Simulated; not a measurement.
# HgBr (Kuzminite, I4/mmm): from the cell to its phonons

How does HgBr (Kuzminite, I4/mmm) vibrate, and is this structure a minimum?

Main program and level: unnamed code; DFT PBEsol, scalar-relativistic, plane waves, PAW.

**Measured values to reproduce.**

For Hg2Br2, tetragonal (Hg2Br2 crystal, reference mode position), “In-depth Investigation of Hg2Br2 Crystal Growth and Evolution” (2019, pmc:6947549) quotes earlier work: Raman mode (Eg, libration of linear molecules) 35.5 cm⁻¹ [peak position possibly quoted from literature; the paper's own spectra also show …]; Raman mode (Eg, zigzag deformation of molecules) 91 cm⁻¹ [peak position possibly quoted from literature; the paper's own spectra also show …]; Raman mode (A1g, Hg-Hg stretch) 136 cm⁻¹ [peak position possibly quoted from literature; the paper's own spectra also show …]; Raman mode (A1g, Br-Hg stretch) 221 cm⁻¹ [peak position possibly quoted from literature; the paper's own spectra also show …].

The database entry behind the starting cell is an old determination (1926), so it need not match the best structure at ambient conditions.

## 1. Set-up

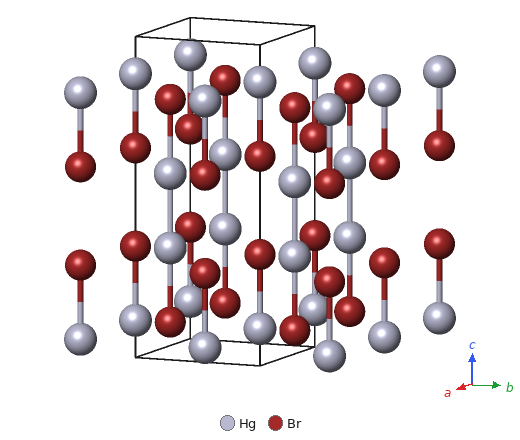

The cell as given, slightly off an axis (mercury light grey, bromine red). 2×2×1 cells are drawn. This picture shows the conventional cell, with its axes. Some periodic images of atoms are drawn too.

## 2. Relaxation

Harmonic phonons are second derivatives at a point where the forces vanish, and they are wanted at zero stress, so atoms and cell are relaxed first.

The input, input.yaml:

```yaml
crystal:
  lattice:
    - [-2.33, 2.33, 5.56]
    - [2.33, -2.33, 5.56]
    - [2.33, 2.33, -5.56]
  atoms:
    - { symbol: Hg, position: [0.116, 0.116, 0.0] }
    - { symbol: Hg, position: [0.884, 0.884, 0.0] }
    - { symbol: Br, position: [0.347, 0.347, 0.0] }
    - { symbol: Br, position: [0.653, 0.653, 0.0] }
kpoints:
  mp_grid: { grid: [8, 8, 8] }
hamiltonian:
  xc: pbesol
scf:
  occupations: { method: gaussian, width: 0.02 }
output:
  forces: true
  stress: true
  eigenvalues: true
  write_density: true
  write_potential: true
  elf: true
  volumetric_format: npy
relax:
  adjacent_minimum: "off"
  f_tol: 0.005
  max_steps: 80
  cell: { stress_tol: 0.05 }
```

Launch:

```sh
> dft run input.yaml --threads 4 --pin off --max-ram 14336MiB --backend cpu --events-out ev --progress --plain --runs-dir out
```

Numbers of over 12 decimals in the logs are rounded to 6 here.

What it wrote:

```text
Engine: dft, aarch64-unknown-linux-gnu
Pseudopotentials: kind: paw
Pseudopotential: Hg, paw, valence charge 20, recommended cutoff 420 eV (normal), Hg.paw
Pseudopotential: Br, paw, valence charge 7, recommended cutoff 420 eV (normal), Br.paw
Functional definition: PBEsol
  exchange = pbesol_x
  correlation = pbesol_c
Crystal: 4 atoms, lattice volume = 120.739 Å³
Basis set: ecut = 420 eV, 2339 PW (Γ), exchange–correlation on 90×90×90 points (8 copies of the dense FFT grid, shifted against one another)
Bands: 33, of which v1, the nominal top of the filled ones, is band 27 counted from 1 (26 counted from 0)
Symmetry: 16 space group operations
Space group: I4/mmm (ITA 139), of the structure as read, at distance tolerance 4.9e-5 Å
k-points: 59 of 512
Non-local potential: Hg, projectors of the file, l = 0: 3, l = 1: 2, l = 2: 2, l = 3: 1
Non-local potential: Br, projectors of the file, l = 0: 2, l = 1: 2, l = 2: 2
PAW form: soft (Blöchl's): semilocal exchange-correlation on the pseudo side does not see the compensation charge
PAW frozen core: Hg, regenerated for the run's functional, and the local potential with it (the file was generated under x = pbe(κ = 0.804, μ = 0.219515), c = pbe(β = 0.066725))
PAW frozen core: Br, regenerated for the run's functional, and the local potential with it (the file was generated under x = pbe(κ = 0.804, μ = 0.219515), c = pbe(β = 0.066725))
PAW one-centre angular grid: Hg, 590 points (default); XC on 64 Gauss nodes
PAW one-centre angular grid: Br, 110 points (default); XC on 64 Gauss nodes
Initial density: superposition of atomic densities (neutral atoms: chi_scale 0, normalization atom), corrected by the library's trained network
Initial wavefunctions: pseudopotential atomic-orbital guess
Functional: x = pbesol(κ = 0.804, μ = 0.123457), c = pbesol(β = 0.046)
SCF iter   1: F=—  HF=-32810.569076 eV  |F-HF|=—  |Δ(HF+E_count)|=         —  Δρ=2.33e-3  dr2=8.42e-3  ethr=1.77e-3  ⟨swp⟩=7.4  Hψ=8784  notcnv=0
preconditioner: auto → Resta (q_TF=auto, 2.386 Å⁻¹)  ε∞=4.9  [insulator: Δε(μ)=1.937 eV  Ē_g=10.586 eV  σ=0.020 eV  W_gap=1.00  n_scr=32 (ndim 8)  ℏωp=20.8 eV  f_vac=0.083  D(μ)=0.00/eV (n_scr^D=0)  ε∞_Penn≈4.9]
SCF iter   2: F=—  HF=-32810.569237 eV  |F-HF|=—  |Δ(HF+E_count)|=   1.61e-4  Δρ=1.27e-3  dr2=2.65e-3  ethr=1.56e-5  ⟨swp⟩=3.0  Hψ=4290  notcnv=0  defer=82
SCF iter   3: F=—  HF=-32810.568798 eV  |F-HF|=—  |Δ(HF+E_count)|=   4.39e-4  Δρ=3.06e-4  dr2=1.41e-4  ethr=4.91e-6  ⟨swp⟩=2.0  Hψ=3103  notcnv=0  defer=82
SCF iter   4: F=—  HF=-32810.568805 eV  |F-HF|=—  |Δ(HF+E_count)|=   7.10e-6  Δρ=1.26e-4  dr2=2.48e-5  ethr=2.60e-7  ⟨swp⟩=2.1  Hψ=2625  notcnv=0  defer=82
SCF iter   5: F=—  HF=-32810.568757 eV  |F-HF|=—  |Δ(HF+E_count)|=   4.78e-5  Δρ=3.14e-5  dr2=2.09e-6  ethr=4.58e-8  ⟨swp⟩=2.1  Hψ=2850  notcnv=0  defer=82
SCF iter   6: F=—  HF=-32810.568760 eV  |F-HF|=—  |Δ(HF+E_count)|=   3.18e-6  Δρ=1.06e-5  dr2=1.67e-7  ethr=3.87e-9  ⟨swp⟩=2.0  Hψ=2974  notcnv=0  defer=82
SCF iter   7: F=-32810.568761 eV  HF=-32810.568761 eV  |F-HF|=6.48e-9  |Δ(HF+E_count)|=   3.62e-7  Δρ=2.70e-6  dr2=8.15e-9  ethr=1.85e-10  ⟨swp⟩=14.0  Hψ=15013  notcnv=0
SCF 1 converged in 7 iterations: F = -32810.568761 eV  dr2 = 8.15e-9
  greatest PAW one-centre occupation: 1.000 electrons in one spin orbital (limit 2), on the Hg atom at site 1 (counted from 0), in its partial waves of l = 0
relax step   1: F+E_penalty+E_count = -32810.56876082 eV  Δ(F+E_penalty+E_count) = +0.000e0 eV  max|allowed force component| = 1.048e-1 eV/Å  Δτ_max = 0.0000 Å  P = -0.362 GPa  Ω = 120.739 Å³  (7 SCF iters, dr2 threshold 1.00e-7 eV, accepted)
Crystal: 4 atoms, lattice volume = 119.732 Å³
Basis set: ecut = 420 eV, 2355 PW (Γ), exchange–correlation on 90×90×90 points (8 copies of the dense FFT grid, shifted against one another)
Initial density: handed on by an earlier stage of this run
Initial wavefunctions: those handed on with the density
iter 1 solved again at ethr=1.32e-5 eV; its pass at ethr=3.10e-3 eV (dr2=7.12e-3 eV) is discarded
SCF iter   1: F=—  HF=-32810.571120 eV  |F-HF|=—  |Δ(HF+E_count)|=         —  Δρ=2.69e-3  dr2=7.18e-3  ethr=1.32e-5  ⟨swp⟩=2.6  Hψ=11149  notcnv=0
preconditioner: auto → Resta (q_TF=auto, 2.389 Å⁻¹)  ε∞=4.8  [insulator: Δε(μ)=2.092 eV  Ē_g=10.666 eV  σ=0.020 eV  W_gap=1.00  n_scr=32 (ndim 8)  ℏωp=20.9 eV  f_vac=0.075  D(μ)=0.00/eV (n_scr^D=0)  ε∞_Penn≈4.8]
SCF iter   2: F=—  HF=-32810.569615 eV  |F-HF|=—  |Δ(HF+E_count)|=   1.51e-3  Δρ=1.38e-3  dr2=1.45e-3  ethr=1.32e-5  ⟨swp⟩=2.7  Hψ=3050  notcnv=0
SCF iter   3: F=—  HF=-32810.569316 eV  |F-HF|=—  |Δ(HF+E_count)|=   2.99e-4  Δρ=2.30e-4  dr2=5.71e-5  ethr=2.68e-6  ⟨swp⟩=2.0  Hψ=2934  notcnv=0
SCF iter   4: F=—  HF=-32810.569238 eV  |F-HF|=—  |Δ(HF+E_count)|=   7.83e-5  Δρ=5.43e-5  dr2=5.84e-6  ethr=1.06e-7  ⟨swp⟩=2.0  Hψ=2879  notcnv=0
SCF iter   5: F=—  HF=-32810.569239 eV  |F-HF|=—  |Δ(HF+E_count)|=   1.03e-6  Δρ=2.20e-5  dr2=7.75e-7  ethr=1.08e-8  ⟨swp⟩=2.3  Hψ=3003  notcnv=0
SCF iter   6: F=-32810.569239 eV  HF=-32810.569239 eV  |F-HF|=3.63e-8  |Δ(HF+E_count)|=   5.63e-7  Δρ=4.00e-6  dr2=2.51e-8  ethr=7.41e-10  ⟨swp⟩=11.9  Hψ=15694  notcnv=0
SCF 2 converged in 6 iterations: F = -32810.569239 eV  dr2 = 2.51e-8
relax step   2: F+E_penalty+E_count = -32810.56923939 eV  Δ(F+E_penalty+E_count) = -4.786e-4 eV  max|allowed force component| = 1.130e-1 eV/Å  Δτ_max = 0.0579 Å  P = +0.100 GPa  Ω = 119.732 Å³  energy of the carried Pulay correction = +1.667e-4 eV  (6 SCF iters, dr2 threshold 4.00e-7 eV, accepted)
Crystal: 4 atoms, lattice volume = 118.465 Å³
Basis set: ecut = 420 eV, 2323 PW (Γ), exchange–correlation on 90×90×90 points (8 copies of the dense FFT grid, shifted against one another)
iter 1 solved again at ethr=5.39e-6 eV; its pass at ethr=3.10e-3 eV (dr2=2.91e-3 eV) is discarded
SCF iter   1: F=—  HF=-32810.573590 eV  |F-HF|=—  |Δ(HF+E_count)|=         —  Δρ=1.99e-3  dr2=3.14e-3  ethr=5.39e-6  ⟨swp⟩=2.7  Hψ=11493  notcnv=0
preconditioner: auto → Resta (q_TF=auto, 2.393 Å⁻¹)  ε∞=4.9  [insulator: Δε(μ)=1.960 eV  Ē_g=10.682 eV  σ=0.020 eV  W_gap=1.00  n_scr=32 (ndim 8)  ℏωp=21.0 eV  f_vac=0.069  D(μ)=0.00/eV (n_scr^D=0)  ε∞_Penn≈4.9]
SCF iter   2: F=—  HF=-32810.572896 eV  |F-HF|=—  |Δ(HF+E_count)|=   6.94e-4  Δρ=1.04e-3  dr2=6.52e-4  ethr=5.39e-6  ⟨swp⟩=2.2  Hψ=2944  notcnv=0
SCF iter   3: F=—  HF=-32810.572761 eV  |F-HF|=—  |Δ(HF+E_count)|=   1.35e-4  Δρ=1.78e-4  dr2=3.09e-5  ethr=1.21e-6  ⟨swp⟩=2.2  Hψ=2439  notcnv=0
SCF iter   4: F=—  HF=-32810.572687 eV  |F-HF|=—  |Δ(HF+E_count)|=   7.41e-5  Δρ=4.22e-5  dr2=2.46e-6  ethr=5.72e-8  ⟨swp⟩=2.0  Hψ=2907  notcnv=0
SCF iter   5: F=-32810.572688 eV  HF=-32810.572687 eV  |F-HF|=1.52e-7  |Δ(HF+E_count)|=   5.31e-7  Δρ=1.42e-5  dr2=2.46e-7  ethr=7.41e-10  ⟨swp⟩=12.1  Hψ=16159  notcnv=0
SCF 3 converged in 5 iterations: F = -32810.572688 eV  dr2 = 2.46e-7
relax step   3: F+E_penalty+E_count = -32810.57268758 eV  Δ(F+E_penalty+E_count) = -3.448e-3 eV  max|allowed force component| = 3.762e-2 eV/Å  Δτ_max = 0.0389 Å  P = +0.152 GPa  Ω = 118.465 Å³  energy of the carried Pulay correction = +3.787e-4 eV  (5 SCF iters, dr2 threshold 4.00e-7 eV, accepted)
[...]
relax step   4: F+E_penalty+E_count = -32810.57286074 eV  Δ(F+E_penalty+E_count) = -1.732e-4 eV  max|allowed force component| = 1.429e-2 eV/Å  Δτ_max = 0.0036 Å  P = +0.027 GPa  Ω = 119.000 Å³  energy of the carried Pulay correction = +2.889e-4 eV  (4 SCF iters, dr2 threshold 2.66e-7 eV, accepted)
[...]
relax step   5: F+E_penalty+E_count = -32810.57296188 eV  Δ(F+E_penalty+E_count) = -1.011e-4 eV  max|allowed force component| = 9.446e-4 eV/Å  Δτ_max = 0.0010 Å  P = -0.001 GPa  Ω = 118.850 Å³  energy of the carried Pulay correction = +3.140e-4 eV  (4 SCF iters, dr2 threshold 3.45e-8 eV, accepted)
Initial wavefunctions: pseudopotential atomic-orbital guess (no wavefunctions were taken with the density)
iter 1 solved again at ethr=5.48e-7 eV; its pass at ethr=3.10e-3 eV (dr2=2.96e-4 eV) is discarded
SCF iter   1: F=—  HF=-32810.572726 eV  |F-HF|=—  |Δ(HF+E_count)|=         —  Δρ=6.57e-5  dr2=2.30e-7  ethr=5.48e-7  ⟨swp⟩=4.1  Hψ=14495  notcnv=0
eigensolver tolerance schedule: the retry pair's looser diagonalisation over-reported the residual by 1288.52 of it (diagonalisation noise at 0.30 of the residual, at the tolerance the schedule requests for it); recorded, not acted on — ethr = c·dr2/N_el stays at c = 1.0e-1
preconditioner: auto → Resta (q_TF=auto, 2.392 Å⁻¹)  ε∞=4.9  [insulator: Δε(μ)=1.961 eV  Ē_g=10.661 eV  σ=0.020 eV  W_gap=1.00  n_scr=32 (ndim 8)  ℏωp=21.0 eV  f_vac=0.070  D(μ)=0.00/eV (n_scr^D=0)  ε∞_Penn≈4.9]
SCF iter   2: F=—  HF=-32810.572679 eV  |F-HF|=—  |Δ(HF+E_count)|=   4.74e-5  Δρ=3.32e-5  dr2=5.86e-8  ethr=4.25e-10  ⟨swp⟩=3.3  Hψ=4437  notcnv=0
SCF iter   3: F=—  HF=-32810.572691 eV  |F-HF|=—  |Δ(HF+E_count)|=   1.21e-5  Δρ=1.87e-6  dr2=8.19e-10  ethr=1.08e-10  ⟨swp⟩=2.2  Hψ=2906  notcnv=0
SCF iter   4: F=—  HF=-32810.572691 eV  |F-HF|=—  |Δ(HF+E_count)|=   2.87e-8  Δρ=3.61e-7  dr2=1.65e-10  ethr=1.52e-12  ⟨swp⟩=2.2  Hψ=3076  notcnv=0
SCF iter   5: F=-32810.572691 eV  HF=-32810.572691 eV  |F-HF|=7.28e-12  |Δ(HF+E_count)|=  6.84e-10  Δρ=1.12e-7  dr2=1.26e-11  ethr=1.00e-12  ⟨swp⟩=7.0  Hψ=9923  notcnv=0
SCF 6 converged in 5 iterations: F = -32810.572691 eV  dr2 = 1.26e-11
relax step   6: F+E_penalty+E_count = -32810.57269099 eV  Δ(F+E_penalty+E_count) = +2.709e-4 eV  max|allowed force component| = 8.964e-4 eV/Å  Δτ_max = 0.0000 Å  P = -0.000 GPa  Ω = 118.850 Å³  stress off target by 1.23e-2 GPa  SCF on the basis re-selected at this cell (its energy is not comparable with the rows above)  (5 SCF iters)
basis re-selected at this cell: Δ(F+E_penalty+E_count) = +2.709e-4 eV, ΔP = +0.001 GPa vs the last step (what re-selecting the basis moved, of the pressure what is left beyond the Pulay correction that the steps carried, after the strain that the cell walked since its last selection, with what the two solves' SCF thresholds leave and, on support functions, any second-order correction that the steps lacked; it is no m [...]
SCF converged after 5 iterations
Free energy (F): -32810.572691 eV
Harris-Foulkes:  -32810.572691 eV  (|F-HF|=7.28e-12)
Internal energy: -32810.572691 eV  (E = F + TS)
E sigma→0 (E₀):  -32810.572691 eV
Fermi energy:    7.067728 eV
--- Per-component energies (eV) ---
  E_band       = -1061.686649
  E_kinetic    = 1472.908615
  E_local      = -7521.732952  (includes V_loc(G=0)·N_el)
  E_nonlocal   = 294.996439
  E_hartree    = 3166.268197
  E_xc         = -958.554407
  E_vxc        = -727.936921  (∫ρ·V_xc dr)
  E_paw        = -24008.142214  (= ΣΔE_a)
  E_vpaw       = -912.460346  (= ΣTr[D̂ρ^β])
  E_aug_tail   = 0.001811  (compensation charges beyond the density's cutoff)
  E_ewald      = -5257.160024
  E_core_change = 0.841843  (= ΣΔE_core)
  E_smearing   = -0.000000  (= −TS)
  E_closure    = 0.000000  (closes the sum)
  Σ components = -32810.572691   (vs F -32810.572691, Δ=0.00e0)
--- Forces (eV/Å), atoms counted from 1 ---
  atom   1  Hg    -0.00000000     0.00000000    -0.00089638
  atom   2  Hg     0.00000000     0.00000000     0.00089638
  atom   3  Br     0.00000000    -0.00000000     0.00076143
  atom   4  Br    -0.00000000     0.00000000    -0.00076143
  max |Σ_I F_I| component: 1.69e-17 eV/Å
--- Stress (GPa, compression-positive) ---
       -0.006359       0.000000       0.000000
        0.000000      -0.006359       0.000000
        0.000000       0.000000       0.012301
  P = ⅓ Tr σ = -0.0001 GPa (-0.001 kbar)
--- Band table (eV; the first three rows and the last of 59) ---
  k-point 0: bands = [... 23 lower, 4.3298, 4.3298, 4.8015, 4.8015, 9.1343, 11.9047, 11.9047, 12.8451, ... 2 higher]
  k-point 1: bands = [... 23 lower, 4.2360, 4.7475, 4.8725, 5.3854, 9.2329, 10.7080, 11.4366, 13.1169, ... 2 higher]
  k-point 2: bands = [... 23 lower, 4.0090, 4.5881, 5.4581, 5.4942, 9.4580, 10.4360, 10.9482, 12.4488, ... 2 higher]
  k-point 58: bands = [... 23 lower, 3.8180, 5.0822, 5.0822, 5.3328, 8.4887, 11.3758, 12.4743, 13.3128, ... 2 higher]
--- Relaxed structure (5 steps of the walk, 5 accepted, 1 SCFs on fresh bases) ---
  F+E_penalty+E_count = -32810.57269099 eV   max|allowed force component| = 8.964e-4 eV/Å   (the final SCF, on the basis selected at the relaxed cell)
  cell:  # Å, volume = 118.8504 Å³
    - [-2.306280, 2.306280, 5.586204]
    - [2.306280, -2.306280, 5.586204]
    - [2.306280, 2.306280, -5.586204]
  atoms:
    - { symbol: Hg, position: [0.115455, 0.115455, 0] }
    - { symbol: Hg, position: [0.884545, 0.884545, 0] }
    - { symbol: Br, position: [0.344959, 0.344959, 0] }
    - { symbol: Br, position: [0.655041, 0.655041, 0] }
```

It took 16 s on 4 threads of Arm Neoverse V2, shared host; peak memory 0.57 GiB.

Relaxation path:

| step | energy less that of the first step (eV) | largest force component (eV/Å) | pressure (GPa) | volume (Å³) |
| --- | --- | --- | --- | --- |
| 1 | 0.0000 | 0.1048 | -0.36 | 120.74 |
| 2 | -0.0005 | 0.1130 | 0.10 | 119.73 |
| 3 | -0.0039 | 0.0376 | 0.15 | 118.46 |
| 4 | -0.0041 | 0.0143 | 0.03 | 119.00 |
| 5 | -0.0042 | 0.0009 | 0.00 | 118.85 |
| 6* | -0.0039 | 0.0009 | 0.00 | 118.85 |

Relaxation steps marked * repeat the geometry before them on a plane-wave basis chosen anew for their cell, so energy and pressure can jump there.

Forces are held to the 16 operations that the run works with; a distortion that breaks them can't arise in this run.

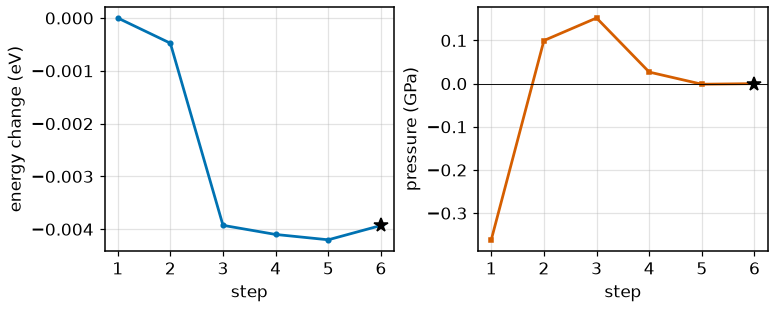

Energy and pressure along the relaxation. Stars mark steps on a basis chosen anew.

| conventional cell, symmetrised | before | after | change |
| --- | --- | --- | --- |
| a (Å) | 4.660 | 4.613 | -1.0 % |
| b (Å) | 4.660 | 4.613 | -1.0 % |
| c (Å) | 11.120 | 11.172 | +0.5 % |
| volume (Å³/atom) | 30.18 | 29.71 | -1.6 % |

The atoms that moved most (Å, as changes of fractional coordinates times the final cell):

| atom | dx | dy | dz | length |
| --- | --- | --- | --- | --- |
| Br4 | 0.000 | 0.000 | 0.023 | 0.023 |
| Br3 | 0.000 | 0.000 | -0.023 | 0.023 |
| Hg1 | 0.000 | 0.000 | -0.006 | 0.006 |
| Hg2 | 0.000 | 0.000 | 0.006 | 0.006 |

Final coordinates:

```xyz
4
Lattice="-2.3063 2.3063 5.5862 2.3063 -2.3063 5.5862 2.3063 2.3063 -5.5862" Properties=species:S:1:pos:R:3 pbc="T T T"
Hg    0.0000    0.0000    1.2899
Hg    0.0000    0.0000    9.8825
Br    0.0000    0.0000    3.8540
Br    0.0000    0.0000    7.3184
```

Numbers from this step:

```yaml
pressure: -1.39e-4 GPa
gap_on_the_k_mesh: 1.961 eV
volume_per_atom: 29.71 Å³
direct_gap_on_mesh: 2.640 eV
```

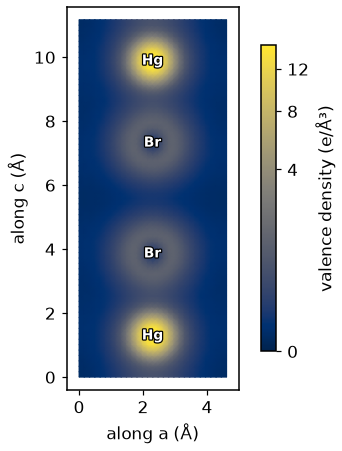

Valence density in the ac plane of the conventional cell at fractional y = 0.000, with atoms of Hg and Br within 0.2 Å of it. It is the smooth field of the valence electrons, not physical close to the nuclei. The map starts off the cell's origin, so that atoms lie inside it. The colour scale is stretched toward low values.

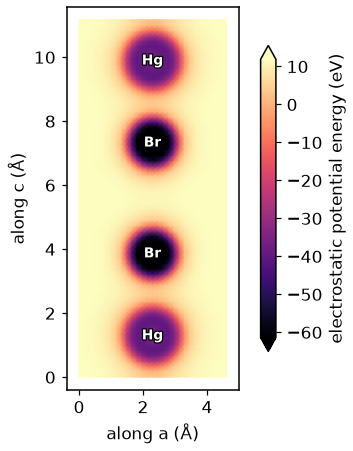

Electrostatic potential energy in the ac plane of the conventional cell at fractional y = 0.000, with atoms of Hg and Br within 0.2 Å of it. With pseudopotentials it is smooth inside the atoms' cores, unlike the true potential. The map starts off the cell's origin, so that atoms lie inside it.

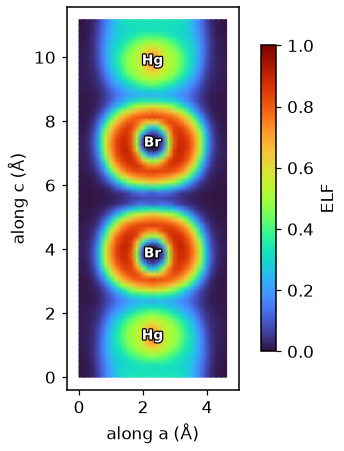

ELF in the ac plane of the conventional cell at fractional y = 0.000, with atoms of Hg and Br within 0.2 Å of it. It is the smooth field of the valence electrons, not physical close to the nuclei. The map starts off the cell's origin, so that atoms lie inside it.

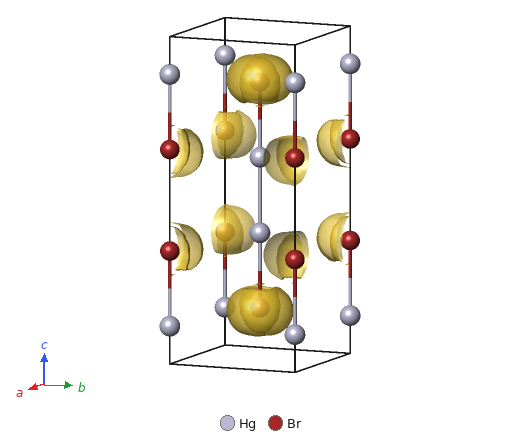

Surface of ELF = 0.82.

In this step the volume went from 30.18 to 29.71 Å³/atom.

(Part 1 of 2 ends here.)

[Logs are printed without paths, hosts, clocks, repeated set-up lines and the standing remarks that a program may print on its own settings, such as how far it seeks lower states.]

[Hosts, paths, dates, database ids (printed as entryN), source tags and the programs' standing remarks are cut or masked in the printed files.]
